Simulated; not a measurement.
## The vacancy V_O in ZnO (P6_3mc) at charge +1

Aim: the structure, spin and electronic states of V_O in ZnO (P6_3mc) with charge +1. The model is a cell of 72 host atoms with 1 O taken out.

Calculated with an electronic-structure code; plane-wave PAW DFT, r2SCAN; relaxation and single points of a defect supercell at fixed charge in a uniform background.

**1. The starting structure**

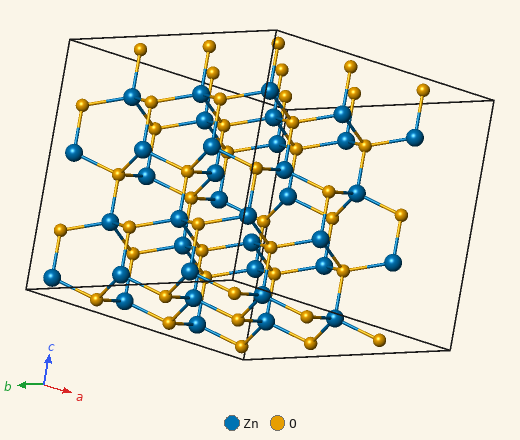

Start, viewed from a free direction; zinc blue, oxygen orange. Some periodic images of atoms are drawn too.

The cell holds 71 atoms: 36 Zn and 35 O. Cell: a = 9.850 Å, b = 9.850 Å, c = 10.581 Å, α = 90.0°, β = 90.0°, γ = 120.0°. It derives from ZnO (space group P6_3mc). Nearest the centre at fractional (0.556, 0.444, 0.440): Zn30 at 2.00 Å, Zn61 at 2.00 Å, Zn37 at 2.00 Å, Zn33 at 2.01 Å, O28 at 3.25 Å, O59 at 3.25 Å, O35 at 3.25 Å, O32 at 3.25 Å. The cell carries charge +1.

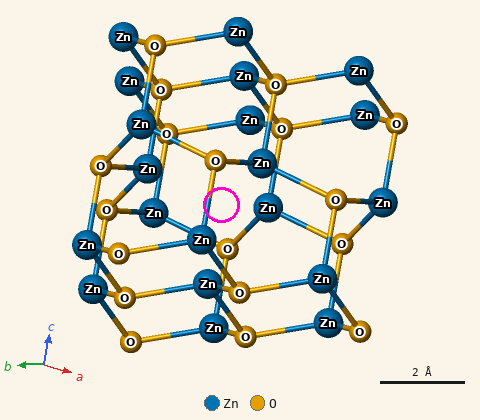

The atoms within 5 Å of the centre. A ring marks the centre wherever it is empty.

As a file:

```xyz
71
Lattice="9.8503 0.0000 0.0000 -4.9251 8.5306 0.0000 0.0000 0.0000 10.5808" Properties=species:S:1:pos:R:3 pbc="T T T"
Zn    1.6417    0.9478    2.6474
Zn    0.0000    1.8957    0.0022
O     1.6417    0.9478    4.6550
O     0.0000    1.8957    2.0098
Zn    1.6417    0.9478    7.9378
Zn    0.0000    1.8957    5.2926
O     1.6417    0.9478    9.9454
O     0.0000    1.8957    7.3002
Zn    0.0000    3.7914    2.6474
Zn   -1.6417    4.7392    0.0022
O     0.0000    3.7914    4.6550
O    -1.6417    4.7392    2.0098
Zn    0.0000    3.7914    7.9378
Zn   -1.6417    4.7392    5.2926
O     0.0000    3.7914    9.9454
O    -1.6417    4.7392    7.3002
Zn   -1.6417    6.6349    2.6474
Zn   -3.2834    7.5827    0.0022
O    -1.6417    6.6349    4.6550
O    -3.2834    7.5827    2.0098
Zn   -1.6417    6.6349    7.9378
Zn   -3.2834    7.5827    5.2926
O    -1.6417    6.6349    9.9454
O    -3.2834    7.5827    7.3002
Zn    4.9251    0.9478    2.6474
Zn    3.2834    1.8957    0.0022
O     4.9251    0.9478    4.6550
O     3.2834    1.8957    2.0098
Zn    4.9251    0.9478    7.9378
Zn    3.2834    1.8957    5.2926
O     4.9251    0.9478    9.9454
O     3.2834    1.8957    7.3002
Zn    3.2834    3.7914    2.6474
Zn    1.6417    4.7392    0.0022
O     1.6417    4.7392    2.0098
Zn    3.2834    3.7914    7.9378
Zn    1.6417    4.7392    5.2926
O     3.2834    3.7914    9.9454
O     1.6417    4.7392    7.3002
Zn    1.6417    6.6349    2.6474
Zn    0.0000    7.5827    0.0022
O     1.6417    6.6349    4.6550
O     0.0000    7.5827    2.0098
Zn    1.6417    6.6349    7.9378
Zn    0.0000    7.5827    5.2926
O     1.6417    6.6349    9.9454
O     0.0000    7.5827    7.3002
Zn    8.2085    0.9478    2.6474
Zn    6.5668    1.8957    0.0022
O     8.2085    0.9478    4.6550
O     6.5668    1.8957    2.0098
Zn    8.2085    0.9478    7.9378
Zn    6.5668    1.8957    5.2926
O     8.2085    0.9478    9.9454
O     6.5668    1.8957    7.3002
Zn    6.5668    3.7914    2.6474
Zn    4.9251    4.7392    0.0022
O     6.5668    3.7914    4.6550
O     4.9251    4.7392    2.0098
Zn    6.5668    3.7914    7.9378
Zn    4.9251    4.7392    5.2926
O     6.5668    3.7914    9.9454
O     4.9251    4.7392    7.3002
Zn    4.9251    6.6349    2.6474
Zn    3.2834    7.5827    0.0022
O     4.9251    6.6349    4.6550
O     3.2834    7.5827    2.0098
Zn    4.9251    6.6349    7.9378
Zn    3.2834    7.5827    5.2926
O     4.9251    6.6349    9.9454
O     3.2834    7.5827    7.3002
```

Screening for the image-charge correction: ε∞ = (5.30, 5.30, 5.34), ε0 = (10.07, 10.07, 10.93), from a response run on this crystal (DFPT, PBEsol) at that run's own cell.

The relaxed host is scaled by +1.5 % along all axes; the dielectric constants are those of the unstrained host.

The cell's shortest repeat is 9.9 Å.

The total moment is held at 1 μB.

**2. Geometry, r2SCAN**

Random displacements of about 0.05 Å break the site symmetry at the start, so that the relaxation can reach a distorted minimum if there is one. Forces are taken at one point at (¼, ¼, ¼). The cell holds 1 electron fewer than the neutral one, with a uniform background that keeps it neutral on the whole. The electron count is odd, so at least one spin is unpaired; this run locks the moment at 1 μB.

Input file qp1_M1.relax/input.yaml:

```yaml
crystal:
  lattice:
    - [3.28341893, 0.0, 0.0]
    - [-1.64170946, 2.8435242, 0.0]
    - [0.0, 0.0, 5.29039163]
  atoms:
    - { symbol: Zn, position: [0.66666667, 0.33333333, 0.50041752] }
    - { symbol: Zn, position: [0.33333333, 0.66666667, 0.00041752] }
    - { symbol: O, position: [0.66666667, 0.33333333, 0.87989248] }
    - { symbol: O, position: [0.33333333, 0.66666667, 0.37989248] }
  supercell: [3, 3, 2]
  defects: [{ vacancy: 34 }]
total_charge: 1
basis:
  ecutwfc: 500
  xc_grid: 2
hamiltonian:
  xc: r2scan
  pseudopotentials: { kind: paw, paw: { folder: soft_1 } }
kpoints:
  mp_grid: { grid: [1, 1, 1], shift: [0.25, 0.25, 0.25] }
magnetization:
  spin_polarized: true
  initial_magnetization: 1
  spin_locking: { lock_magnetization: hard }
scf:
  occupations: { method: fixed }
  max_iter: 80
output:
  forces: true
  charged_corrections: { epsilon: [5.3, 5.3, 5.34], static_epsilon: [10.07, 10.07, 10.93] }
relax:
  f_tol: 0.02
  max_steps: 80
  random_displacement: { amplitude: 0.05, seed: 8436 }
checkpoint:
  write: "../qp1_M1.relax.run"
  compress: false
  write_wavefunctions: true
  write_every: 100000
```

Started as:

```console
> dft run input.yaml --threads 4 --pin off --max-ram 15073MiB --backend cpu --events-out ev --progress --plain --runs-dir out
```

Numbers of over 12 decimals in the logs are rounded to 6 here.

Log:

```text
[... repeated set-up lines and file paths are left out, and long positions are rounded to six places ...]
Warning: This run holds its total moment fixed (magnetization.spin_locking.lock_magnetization: hard) and mixes its density by anderson or broyden (scf.mixing.algorithm, typed or taken by auto). [...]
Engine: dft, aarch64-unknown-linux-gnu
Pseudopotentials: kind: paw
Pseudopotential: Zn, paw, valence charge 12, recommended cutoff 500 eV (meta_gga), soft_1/Zn.paw
Pseudopotential: O, paw, valence charge 6, recommended cutoff 500 eV (meta_gga), soft_1/O.paw
Functional definition: r2SCAN
  parameter k0 = 0.174
  parameter k1 = 0.065
  parameter a1 = 4.9479
  exchange = r2scan_x(k0 = k0, k1 = k1, a1 = a1)
  correlation = r2scan_c
Crystal: 71 atoms, lattice volume = 889.086 Å³
Basis set: ecut = 500 eV, 22617 PW (Γ), exchange–correlation on 144×144×160 points (8 copies of the dense FFT grid, shifted against one another)
Bands: 392, of which v1, the nominal top of the filled ones, is band 321 counted from 1 (320 counted from 0)
Symmetry: 1 space group operations
k-points: 1
Non-local potential: Zn, projectors of the file, l = 0: 2, l = 1: 2, l = 2: 3, l = 3: 1
Non-local potential: O, projectors of the file, l = 0: 2, l = 1: 2, l = 2: 1
PAW form: soft (Blöchl's): semilocal exchange-correlation on the pseudo side does not see the compensation charge
PAW frozen core: Zn, regenerated for the run's functional (the file was generated under x = pbe(κ = 0.804, μ = 0.219515), c = pbe(β = 0.066725))
PAW frozen core: O, regenerated for the run's functional (the file was generated under x = pbe(κ = 0.804, μ = 0.219515), c = pbe(β = 0.066725))
PAW one-centre angular grid: Zn, 590 points (default); XC on 160 Gauss nodes
PAW one-centre angular grid: O, 302 points (default); XC on 160 Gauss nodes
Initial density: superposition of atomic densities (chi_scale 0.1, normalization cell, long waves kept (reshape's long-wave potential 0.43 eV rms))
Starting moments: Σ|m| = 1 μB on 71 of 71 sites
Initial wavefunctions: pseudopotential atomic-orbital guess
Functional: x = r2scan, c = r2scan; τ floored in thin density (d = 2e-4 eV/Å³)
SCF iter   1: F=—  HF=-139673.235209 eV  |F-HF|=—  |Δ(HF+E_count)|=         —  Δρ=6.46e-2 (↑6.25e-2 ↓6.46e-2)  dr2=7.50e1  dr2_τ=2.92e-1  dr2_m=4.56e-2  M=1.000 μB ∫|m|=1.075 μB  β_m=1.20  ethr=3.10e-3  ⟨swp⟩=4.0  Hψ=2862  notcnv=0  defer=138
preconditioner: auto → Resta (q_TF=auto, 2.584 Å⁻¹)  ε∞=5.8  [insulator: Δε(μ)=0.694 eV  Ē_g=14.437 eV  n_scr=242 (ndim 8)  ℏωp=31.5 eV  f_vac=0.001  ε∞_Penn≈5.8]
spin=Collinear: Resta preconditioning applied to the charge; magnetization (m = ρ↑ − ρ↓) channel mixes plain (no charge-response kernel on spin).
SCF iter   2: F=—  HF=-139656.000354 eV  |F-HF|=—  |Δ(HF+E_count)|=    1.72e1  Δρ=3.36e-2 (↑3.36e-2 ↓3.32e-2)  dr2=2.35e1  dr2_τ=9.26e-2  dr2_m=1.26e-3  M=1.000 μB ∫|m|=1.170 μB  β_m=1.20  ethr=3.10e-3  ⟨swp⟩=2.0  Hψ=1438  notcnv=0  defer=132  κ⁻¹=1.0e0(r=1)
SCF iter   3: F=—  HF=-139652.721764 eV  |F-HF|=—  |Δ(HF+E_count)|=    3.28e0  Δρ=8.64e-3 (↑8.51e-3 ↓8.64e-3)  dr2=2.72e0  dr2_τ=1.36e-2  dr2_m=2.61e-3  M=1.000 μB ∫|m|=1.157 μB  β_m=1.20  ethr=3.10e-3  ⟨swp⟩=2.5  Hψ=1431  notcnv=0  defer=135  κ⁻¹=1.2e-2(r=2)
SCF iter   4: F=—  HF=-139652.290865 eV  |F-HF|=—  |Δ(HF+E_count)|=   4.31e-1  Δρ=4.17e-3 (↑4.12e-3 ↓4.17e-3)  dr2=4.64e-1  dr2_τ=6.87e-3  dr2_m=4.32e-3  M=1.000 μB ∫|m|=1.142 μB  β_m=1.20  ethr=4.25e-4  ⟨swp⟩=2.0  Hψ=1432  notcnv=0  defer=138  κ⁻¹=7.2e-3(r=3)
SCF iter   5: F=—  HF=-139652.650046 eV  |F-HF|=—  |Δ(HF+E_count)|=   3.59e-1  Δρ=3.78e-3 (↑3.78e-3 ↓3.75e-3)  dr2=2.20e-1  dr2_τ=1.68e-3  dr2_m=1.18e-4  M=1.000 μB ∫|m|=1.140 μB  β_m=1.20  ethr=7.23e-5  ⟨swp⟩=2.0  Hψ=1228  notcnv=0  defer=139  κ⁻¹=7.3e-4(r=4)
SCF iter   6: F=—  HF=-139652.742934 eV  |F-HF|=—  |Δ(HF+E_count)|=   9.29e-2  Δρ=1.06e-3 (↑8.99e-4 ↓1.06e-3)  dr2=2.67e-2  dr2_τ=2.56e-4  dr2_m=8.23e-4  M=1.000 μB ∫|m|=1.140 μB  β_m=1.20  ethr=3.44e-5  ⟨swp⟩=3.5  Hψ=1299  notcnv=0  defer=139  κ⁻¹=3.5e-4(r=5)
SCF iter   7: F=—  HF=-139652.723705 eV  |F-HF|=—  |Δ(HF+E_count)|=   1.92e-2  Δρ=5.00e-4 (↑5.00e-4 ↓4.99e-4)  dr2=4.32e-3  dr2_τ=4.40e-5  dr2_m=1.52e-5  M=1.000 μB ∫|m|=1.139 μB  β_m=1.20  ethr=4.16e-6  ⟨swp⟩=2.5  Hψ=1248  notcnv=0  defer=139  κ⁻¹=4.4e-5(r=6)
SCF iter   8: F=—  HF=-139652.731316 eV  |F-HF|=—  |Δ(HF+E_count)|=   7.61e-3  Δρ=3.66e-4 (↑3.66e-4 ↓3.64e-4)  dr2=1.42e-3  dr2_τ=1.62e-5  dr2_m=4.32e-6  M=1.000 μB ∫|m|=1.138 μB  β_m=1.20  ethr=6.74e-7  ⟨swp⟩=2.0  Hψ=1359  notcnv=0  defer=139  κ⁻¹=1.3e-5(r=7)
SCF iter   9: F=—  HF=-139652.742849 eV  |F-HF|=—  |Δ(HF+E_count)|=   1.15e-2  Δρ=3.30e-4 (↑3.30e-4 ↓3.27e-4)  dr2=1.94e-3  dr2_τ=4.61e-6  dr2_m=7.13e-7  M=1.000 μB ∫|m|=1.138 μB  β_m=1.20  ethr=2.21e-7  ⟨swp⟩=2.0  Hψ=1298  notcnv=0  defer=139  κ⁻¹=8.6e-7(r=8)
SCF iter  10: F=—  HF=-139652.741736 eV  |F-HF|=—  |Δ(HF+E_count)|=   1.11e-3  Δρ=1.84e-4 (↑1.84e-4 ↓1.84e-4)  dr2=7.06e-4  dr2_τ=1.77e-6  dr2_m=2.54e-8  M=1.000 μB ∫|m|=1.138 μB  β_m=1.20  ethr=2.21e-7  ⟨swp⟩=1.0  Hψ=653  notcnv=0  defer=139  κ⁻¹=2.1e-7(r=8)
SCF iter  11: F=—  HF=-139652.741091 eV  |F-HF|=—  |Δ(HF+E_count)|=   6.45e-4  Δρ=8.17e-5 (↑8.17e-5 ↓7.77e-5)  dr2=1.53e-4  dr2_τ=5.93e-7  dr2_m=2.29e-7  M=1.000 μB ∫|m|=1.137 μB  β_m=1.20  ethr=1.10e-7  ⟨swp⟩=3.0  Hψ=1350  notcnv=0  defer=139  κ⁻¹=2.0e-6(r=8)
SCF iter  12: F=—  HF=-139652.740954 eV  |F-HF|=—  |Δ(HF+E_count)|=   1.37e-4  Δρ=1.05e-5 (↑1.05e-5 ↓9.81e-6)  dr2=1.90e-6  dr2_τ=3.36e-8  dr2_m=6.65e-8  M=1.000 μB ∫|m|=1.137 μB  β_m=1.20  ethr=2.38e-8  ⟨swp⟩=2.0  Hψ=1195  notcnv=0  defer=139  κ⁻¹=1.9e-6(r=8)
SCF iter  13: F=-139652.740957 eV  HF=-139652.740955 eV  |F-HF|=1.78e-6  |Δ(HF+E_count)|=   7.82e-7  Δρ=7.17e-6 (↑7.08e-6 ↓7.17e-6)  dr2=7.00e-7  dr2_τ=1.91e-8  dr2_m=1.82e-9  M=1.000 μB ∫|m|=1.137 μB  ethr=2.96e-10  ⟨swp⟩=3.0  Hψ=2004  notcnv=0
SCF 1 converged in 13 iterations: F = -139652.740957 eV  dr2 = 7.00e-7
  greatest PAW one-centre occupation: 0.988 electrons in one spin orbital (limit 2), on the Zn atom at site 29 (counted from 0), in its partial waves of l = 2
relax step   1: F+E_penalty+E_count = -139652.74095660 eV  Δ(F+E_penalty+E_count) = +0.000e0 eV  max|allowed force component| = 1.301e0 eV/Å  Δτ_max = 0.0000 Å  (13 SCF iters, dr2 threshold 1.00e-5 eV, accepted)
[... the SCF cycles and remarks between the steps are left out from here to the last step ...]
relax step   2: F+E_penalty+E_count = -139653.53378296 eV  Δ(F+E_penalty+E_count) = -7.928e-1 eV  max|allowed force component| = 7.321e-1 eV/Å  Δτ_max = 0.0910 Å  (8 SCF iters, dr2 threshold 1.00e-4 eV, accepted)
[...]
SCF iter   4: F=—  HF=-139654.105648 eV  |F-HF|=—  |Δ(HF+E_count)|=   1.62e-5  Δρ=2.05e-5 (↑1.85e-5 ↓2.05e-5)  dr2=1.12e-5  dr2_τ=1.03e-7  dr2_m=3.97e-7  M=1.000 μB ∫|m|=1.095 μB  β_m=1.20  ethr=5.72e-8  ⟨swp⟩=2.0  Hψ=1226  notcnv=0  defer=131  κ⁻¹=2.5e-3(r=3)
SCF iter   5: F=—  HF=-139654.106366 eV  |F-HF|=—  |Δ(HF+E_count)|=   7.18e-4  Δρ=1.32e-5 (↑1.32e-5 ↓1.32e-5)  dr2=6.72e-6  dr2_τ=4.23e-8  dr2_m=1.08e-8  M=1.000 μB ∫|m|=1.095 μB  β_m=1.20  ethr=1.75e-9  ⟨swp⟩=2.0  Hψ=776  notcnv=0  defer=130  κ⁻¹=4.3e-4(r=4)
SCF iter   6: F=—  HF=-139654.106368 eV  |F-HF|=—  |Δ(HF+E_count)|=   2.87e-6  Δρ=7.34e-6 (↑7.34e-6 ↓7.05e-6)  dr2=2.35e-6  dr2_τ=1.47e-8  dr2_m=1.04e-8  M=1.000 μB ∫|m|=1.095 μB  β_m=1.20  ethr=1.05e-9  ⟨swp⟩=2.5  Hψ=1095  notcnv=0  defer=130  κ⁻¹=1.2e-4(r=5)
SCF iter   7: F=—  HF=-139654.106369 eV  |F-HF|=—  |Δ(HF+E_count)|=   3.85e-7  Δρ=2.96e-6 (↑2.96e-6 ↓2.84e-6)  dr2=2.90e-7  dr2_τ=2.18e-9  dr2_m=4.38e-9  M=1.000 μB ∫|m|=1.095 μB  β_m=1.20  ethr=3.67e-10  ⟨swp⟩=2.0  Hψ=1249  notcnv=0  defer=130  κ⁻¹=3.8e-5(r=6)
SCF iter   8: F=—  HF=-139654.106369 eV  |F-HF|=—  |Δ(HF+E_count)|=   1.12e-8  Δρ=2.07e-6 (↑2.07e-6 ↓2.05e-6)  dr2=8.01e-8  dr2_τ=7.72e-10  dr2_m=4.36e-10  M=1.000 μB ∫|m|=1.095 μB  β_m=1.20  ethr=1.56e-11  ⟨swp⟩=3.5  Hψ=2075  notcnv=0  κ⁻¹=7.5e-6(r=7)
SCF iter   9: F=-139654.106369 eV  HF=-139654.106369 eV  |F-HF|=3.08e-8  |Δ(HF+E_count)|=   1.76e-7  Δρ=1.05e-6 (↑1.00e-6 ↓1.05e-6)  dr2=2.39e-8  dr2_τ=1.98e-10  dr2_m=2.59e-10  M=1.000 μB ∫|m|=1.095 μB  ethr=1.25e-11  ⟨swp⟩=3.5  Hψ=2066  notcnv=0
SCF 5 converged in 9 iterations: F = -139654.106369 eV  dr2 = 2.39e-8
relax step   5: F+E_penalty+E_count = -139654.10636904 eV  Δ(F+E_penalty+E_count) = -1.032e-3 eV  max|allowed force component| = 1.278e-2 eV/Å  Δτ_max = 0.0110 Å  (9 SCF iters, accepted)
NSCF: frozen V_eff on 1 k-points
the band table was solved once a step of the walk had ended and its energy, with any forces and stress, was formed, with the checks that follow a solve (3006 applications of the Hamiltonian). They found nothing against the state; [...]
iter 1 solved again at ethr=3.75e-12 eV; its pass at ethr=3.10e-3 eV (dr2=2.41e-8 eV) is discarded
SCF iter   1: F=—  HF=-139654.106369 eV  |F-HF|=—  |Δ(HF+E_count)|=         —  Δρ=1.05e-6 (↑1.00e-6 ↓1.05e-6)  dr2=2.39e-8  dr2_τ=1.98e-10  dr2_m=2.58e-10  M=1.000 μB ∫|m|=1.095 μB  β_m=1.20  ethr=3.75e-12  ⟨swp⟩=2.0  Hψ=2816  notcnv=0
SCF iter   2: F=-139654.106369 eV  HF=-139654.106369 eV  |F-HF|=1.46e-8  |Δ(HF+E_count)|=   1.86e-8  Δρ=7.79e-7 (↑7.79e-7 ↓7.66e-7)  dr2=1.69e-8  dr2_τ=1.13e-10  dr2_m=7.41e-12  M=1.000 μB ∫|m|=1.095 μB  ethr=3.73e-12  ⟨swp⟩=2.5  Hψ=1434  notcnv=0
SCF 6 converged in 2 iterations: F = -139654.106369 eV  dr2 = 1.69e-8
NSCF: frozen V_eff on 1 k-points
the band table was solved once a step of the walk had ended and its energy, with any forces and stress, was formed, with the checks that follow a solve (2206 applications of the Hamiltonian). They found nothing against the state; [...]
SCF converged after 2 iterations
Stability not checked: this state was not tested for a lower state beside it, because the mixer in use, unlike msr1, does not test its closes by its own steps (another_mixer; see scf.mixing.algorithm and scf.lower_state_search)
Magnetization: 1.0000 μB (321.0000 up, 320.0000 down)
Absolute magnetization: 1.1097 μB (∫|ρ↑−ρ↓|, with the PAW one-centre terms)
Spin contamination: 0.0030 ħ² per cell (⟨S²⟩ above its minimum at these occupations)
Per-site moments (μB) at R_I (Å): [(9.990098220097862e-5, 0.820628), (0.00022544, 0.822370), (0.034839, 0.805270), [... 68 left out ...]
Free energy (F): -139654.106369 eV
Harris-Foulkes:  -139654.106369 eV  (|F-HF|=1.46e-8)
Internal energy: -139654.106369 eV  (E = F + TS)
E sigma→0 (E₀):  -139654.106369 eV
Fermi energy:    7.372539 (↑ 7.372539, ↓ 5.982745) eV
--- Per-component energies (eV) ---
  E_band       = 468.645977
  E_kinetic    = 11105.264180
  E_local      = -81859.985947  (includes V_loc(G=0)·N_el)
  E_nonlocal   = 31742.296416
  E_hartree    = 30955.051282
  E_xc         = -4947.325057
  E_vxc        = -5347.322134  (∫ρ·V_xc dr)
  E_paw        = -74825.698491  (= ΣΔE_a)
  E_vpaw       = -17397.378783  (= ΣTr[D̂ρ^β])
  E_aug_tail   = 0.011684  (compensation charges beyond the density's cutoff)
  E_vtau       = 315.660870  (kinetic-family band-sum trace: ∫τ·v_τ [+ j·A + Jᵃ·Aᵃ] dr)
  E_ewald      = -51816.028289
  E_core_change = -7.692147  (= ΣΔE_core)
  E_smearing   = -0.000000  (= −TS)
  E_closure    = 0.000000  (closes the sum)
  E_deformation_potential = 13.400707  (in the stress; not in F)
  Σ components = -139654.106369   (vs F -139654.106369, Δ=0.00e0)
--- Forces (eV/Å), atoms counted from 1 ---
  atom   1  Zn    -0.00041894    -0.00149173    -0.00059202
  atom   2  Zn     0.00100475     0.00206959     0.00127776
  [... 25 atoms left out ...]
  atom  28  O      0.00026675     0.00279453     0.00532930
  [... 1 atom left out ...]
  atom  30  Zn     0.00036225     0.00033802    -0.00077869
  [... 1 atom left out ...]
  atom  32  O      0.00029999    -0.00114520     0.00437272
  atom  33  Zn     0.00035969    -0.00161887    -0.01234675
  [... 1 atom left out ...]
  atom  35  O      0.00219988    -0.00143497     0.00581452
  [... 1 atom left out ...]
  atom  37  Zn     0.00046578     0.00031620    -0.00268531
  [... 1 atom left out ...]
  atom  39  O     -0.00097719     0.00107370     0.00570265
  [... 19 atoms left out ...]
  atom  59  O     -0.00257763    -0.00126675     0.00510303
  [... 1 atom left out ...]
  atom  61  Zn    -0.00100620     0.00219582    -0.00336887
  [... 1 atom left out ...]
  atom  63  O      0.00180084     0.00087203     0.00604152
  [... 8 atoms left out ...]
  max |Σ_I F_I| component: 3.07e-2 eV/Å
--- Charged-cell corrections in eV (Makov–Payne, q = +1.000 e, ε = [10.070, 10.070, 10.930]) ---
  F (periodic)     = -139654.106369  (uncorrected; the corrections below are reported, never added to it)
  E_corr1          = +0.206218  (monopole, q²α_M/2ε̄L, of the cell on which ε is isotropic)
  F Makov-Payne    = -139653.900151  (F + E_corr1; no measured alignment; for a localised charge, not one spread in a band: unchecked)
  no potential alignment in this run, which stands beside a crystal: run the host's input off dft write-host-input, and read the two finished runs by dft place-levels (neither reads a slab, a wire or a sheet, whose cell leaves a vacuum)
--- Band table (eV) ---
  k-point 0 ↑: bands = ["-12.5338", "-12.4392", "-12.4199", "-12.3789", [... 384 left out ...] "16.6017", "16.7283", "16.8463", "16.8877"]
  k-point 0 ↓: bands = ["-12.5052", "-12.4059", "-12.3917", "-12.3489", [... 384 left out ...] "16.6264", "16.7441", "16.8651", "16.8980"]
--- Relaxed structure (5 steps of the walk, 5 accepted, 0 SCFs on fresh bases) ---
  F+E_penalty+E_count = -139654.10636904 eV   max|allowed force component| = 1.278e-2 eV/Å
  atoms:
    - { symbol: Zn, position: [0.220714, 0.110524, 0.248428] }
    - { symbol: Zn, position: [0.109563, 0.221910, -9.945059101621746e-5] }
    [... 25 atoms left out ...]
    - { symbol: O, position: [0.443617, 0.221468, 0.188806] }
    [... 1 atom left out ...]
    - { symbol: Zn, position: [0.434424, 0.203546, 0.506147] }
    [... 1 atom left out ...]
    - { symbol: O, position: [0.443719, 0.221748, 0.690502] }
    - { symbol: Zn, position: [0.555064, 0.444394, 0.225520] }
    [... 1 atom left out ...]
    - { symbol: O, position: [0.443705, 0.555889, 0.188603] }
    [... 1 atom left out ...]
    - { symbol: Zn, position: [0.435459, 0.563883, 0.505652] }
    [... 1 atom left out ...]
    - { symbol: O, position: [0.443791, 0.555651, 0.690375] }
    [... 19 atoms left out ...]
    - { symbol: O, position: [0.777993, 0.555752, 0.188948] }
    [... 1 atom left out ...]
    - { symbol: Zn, position: [0.796074, 0.564985, 0.506321] }
    [... 1 atom left out ...]
    - { symbol: O, position: [0.777851, 0.555772, 0.690647] }
    [... 8 atoms left out ...]
```

Wall time 6.1 min (4 threads of Arm Neoverse V2, shared host); peak memory 5.1 GiB; 24 min of CPU time.

[end of part 1 of 2]

[Logs are printed without paths, hosts, clocks, repeated set-up lines and the standing remarks that a program may print on its own settings, such as how far it seeks lower states.]

[Hosts, paths, dates, database ids (printed as entryN), source tags and the programs' standing remarks are cut or masked in the printed files.]

[A defect's name tells the site on which it was built; relaxed atoms can leave that site.]

[For some hosts the program warned that the k-mesh of the response run may be too coarse for force constants and the static dielectric constant; such warnings are not shown here.]
